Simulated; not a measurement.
# A failed many-body run on In2S3 (R-3c)

Aim: the G0W0 gap of In2S3 (R-3c). The first input has a fault.

Program: an electronic-structure code. Level of theory: G0W0 on PBEsol, plane waves, PAW. Results are calculated unless marked as measured.

## Step 1: Set-up

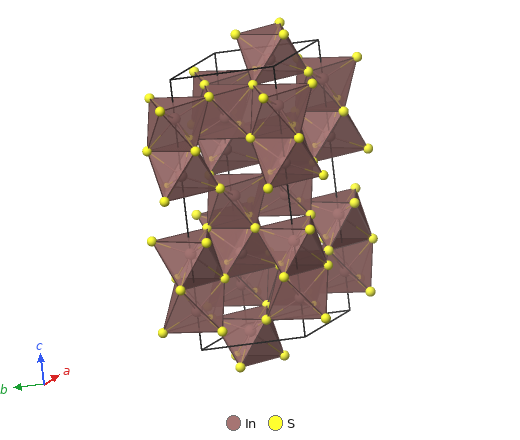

The starting structure, seen from a free direction (indium brown, sulfur yellow). This picture shows the conventional cell, with its axes. Some periodic images of atoms are drawn too.

Geometry: measured cell, ions relaxed with PBEsol. The runs that relaxed it are not among those shown. The default PAW set here is soft_2. Its files were made with PBE.

## Step 2: First try

Contents of input.yaml:

```yaml
crystal:
  lattice:
    - [3.2805, 1.8939975581, 5.8566666667]
    - [-3.2805, 1.8939975581, 5.8566666667]
    - [0.0, -3.7879951162, 5.8566666667]
  atoms:
    - { symbol: In, position: [0.3554877276, 0.3554877276, 0.3554877276] }
    - { symbol: In, position: [0.1445122724, 0.1445122724, 0.1445122724] }
    - { symbol: In, position: [0.6445122724, 0.6445122724, 0.6445122724] }
    - { symbol: In, position: [0.8554877276, 0.8554877276, 0.8554877276] }
    - { symbol: S, position: [0.5471086967, 0.9528913033, 0.25] }
    - { symbol: S, position: [0.25, 0.5471086967, 0.9528913033] }
    - { symbol: S, position: [0.9528913033, 0.25, 0.5471086967] }
    - { symbol: S, position: [0.4528913033, 0.0471086967, 0.75] }
    - { symbol: S, position: [0.75, 0.4528913033, 0.0471086967] }
    - { symbol: S, position: [0.0471086967, 0.75, 0.4528913033] }
kpoints:
  mp_grid: { grid: [2, 2, 2] }
hamiltonian:
  xc: pbesol
scf:
  occupations: { method: fixed }
gw:
  n_empty_bands: 230
  ecut_chi: 60
  qp_bands: [v3, c3]
  qp_kpoints: band_edges
  screening: { model: contour_deformation }
  q_mesh: [3, 3, 3]
```

Run with:

```sh
$ dft run input.yaml --threads 3 --pin off --max-ram 92160MiB --backend cpu --events-out ev --progress --plain --runs-dir out
```

Numbers of over 12 decimals in the logs are rounded to 6 here.

Output:

```text
Error: 3 input errors — fix all and re-run
  1. invalid value for `gw.q_mesh`: axis 0: q-mesh dimension 3 must divide 2, the k-mesh dimension that kpoints.mp_grid.grid gives — every k−q must land on a point of the k-mesh
  2. invalid value for `gw.q_mesh`: axis 1: q-mesh dimension 3 must divide 2, the k-mesh dimension that kpoints.mp_grid.grid gives — every k−q must land on a point of the k-mesh
  3. invalid value for `gw.q_mesh`: axis 2: q-mesh dimension 3 must divide 2, the k-mesh dimension that kpoints.mp_grid.grid gives — every k−q must land on a point of the k-mesh
```

It took 0.09 s on 3 threads of AMD EPYC 7R13 (Zen 3), shared host; peak memory 0.038 GiB.

**What went wrong?**

The program refused the input before any cycle.

The program's message: “Error: 3 input errors — fix all and re-run”

The fault: q mesh that doesn't divide the k mesh. Each q must join two points of the k mesh.

## Step 3: A better input

G0W0 replaces the xc potential by the self-energy, built once from these orbitals. Only a window of levels is corrected, while the sums run over the empty bands that the input names.

Edit input.yaml of step 2 so:

```diff
@@ -23,4 +23,4 @@
 gw:
-  n_empty_bands: 230
-  ecut_chi: 60
+  n_empty_bands: 510
+  ecut_chi: 102
   qp_bands: [v3, c3]
@@ -28,2 +28 @@
   screening: { model: contour_deformation }
-  q_mesh: [3, 3, 3]
```

Run with:

```sh
$ dft run input.yaml --threads 3 --pin off --max-ram 92160MiB --backend cuda --events-out ev --progress --plain --runs-dir out --devices 1 --max-vram 13GiB
```

Output:

```text
GPUs: using 1 of 1 available (devices: 1).
[...]
concurrent solve slots: 2 of 3 are kept, ahead of what memory takes: no pass of the eigensolver takes more rounds on 2
device memory: the entry about to start is reckoned to put 2.9 GiB on a device that reports 51.2 GiB free (of which the cap on the GPU budget leaves the run 13.0 GiB)
GPU FFT provider: cuFFT
GPU libraries: cuBLAS 13.8.2, cuFFT 12.4.0, cuSOLVER 12.3.4
Crystal: 10 atoms, lattice volume = 218.334 Å³
Basis set: ecut = 420 eV, 4243 PW (Γ)
Bands: 54, of which v1, the nominal top of the filled ones, is band 44 counted from 1 (43 counted from 0)
Symmetry: 12 space group operations
[...]
k-points: 4 of 8
[...]
GPU buffer pool allocated for 110592 grid points (all kernels)
GPU transforms: local potential and band sums: pruned to the plane-wave sphere, on 48×48×48
[...]
0    42      6.7488   -19.0900     2.4120   -16.3686  0.7071     6.4335     6.4395  root
     0    43      6.7986   -18.3441     2.4494   -15.5900  0.7027     6.4882     6.4940  root
     0    44      6.7986   -18.3441     2.4494   -15.5900  0.7027     6.4882     6.4940  root
     0    45      7.5071   -11.7877    -4.0358   -16.1651  0.7440     7.8554     7.8486  root
     0    46      9.4223   -11.1842    -3.6940   -15.1317  0.7231     9.6793     9.6758  root
     0    47      9.8533    -8.6209    -4.2961   -13.2086  0.7401    10.1499    10.1449  root
     1    42      6.0406   -18.0635     2.6301   -15.1084  0.6953     5.7084     5.7155  root
     1    43      6.8430   -18.5503     2.4018   -15.8436  0.7038     6.5325     6.5383  root
[...]
3    44      6.7326   -18.6798     2.4730   -15.8933  0.7035     6.4130     6.4191  root
     3    45      9.1900   -10.4060    -3.9513   -14.6407  0.7345     9.4780     9.4734  root
     3    46      9.1900   -10.4060    -3.9513   -14.6407  0.7345     9.4780     9.4734  root
     3    47     10.4575    -9.2272    -4.4247   -13.9428  0.7402    10.7532    10.7483  root
[key lines of the parts left out:]
SCF converged after 6 iterations
Free energy (F): -27416.484447 eV
Fermi energy:    6.861988 eV
```

Elapsed: 11 s, on 1 × NVIDIA H100 80GB HBM3 (shared by 6 runs) with 3 threads; peak memory 1.5 GiB; 14 s of CPU time.

This step gave:

* bands summed: 554
* RPA ε∞ on this mesh (eigenvalues): 23.26, 30.68, 30.68
* plane waves in the screening matrix: 519
* q-points in the mesh: 8
* G0W0 gap on the mesh: 1.299 eV
* k of the valence top: 0, -0.5, -0.5
* k of the conduction bottom: 0, 0, 0
* starting gap on the mesh: 0.6451 eV
* Z at the valence top: 0.7041
* Z at the conduction bottom: 0.7440
* least direct G0W0 gap on the computed points: 1.355 eV

The gap on the mesh goes from 0.65 eV to 1.30 eV, a correction of +0.65 eV. Between the two edge states, bare exchange in place of the xc potential would open the gap by 7.12 eV, and correlation takes back 6.46 eV.

## Step 4: Summary of results

- first try: refused after 0.09 s
- better run: G0W0 gap on the mesh 1.30 eV (2×2×2 mesh, 510 empty bands, screening to 102 eV)

In words: The second run differs in: empty bands, screening cutoff (eV) and q mesh. Bands and cutoff are finite, so the gap is not at the basis limit. The miss can reach some tenths of an eV and take either sign; the mesh is an error of its own. The 2×2×2 mesh is coarse for this cell (its supercell is 14 Å along the shortest edge). The RPA ε∞ on it, from the PBEsol start, is 23.26 and 30.68; such meshes misread the long-range screening, most where the gap is narrow. The RPA ε∞ on this mesh reaches over 25; with a narrow direct gap a coarse mesh can overstate it, and the correction is then too small. The many-body steps are scalar-relativistic: spin-orbit coupling is not in them.

[Paths, hosts, dates, memory and timing lines, banners, echoed tables and standing remarks are left out of the program output.]

[Logs are printed without paths, hosts, clocks, repeated set-up lines and the standing remarks that a program may print on its own settings, such as how far it seeks lower states.]

[Runs of the session that timed out or met a known fault of the program may be left out.]

[Cells called generated may have been cut or substituted from an entry of the Crystallography Open Database or the Materials Project.]

[Hosts, paths, dates, database ids (printed as entryN), source tags and the programs' standing remarks are cut or masked in the printed files.]
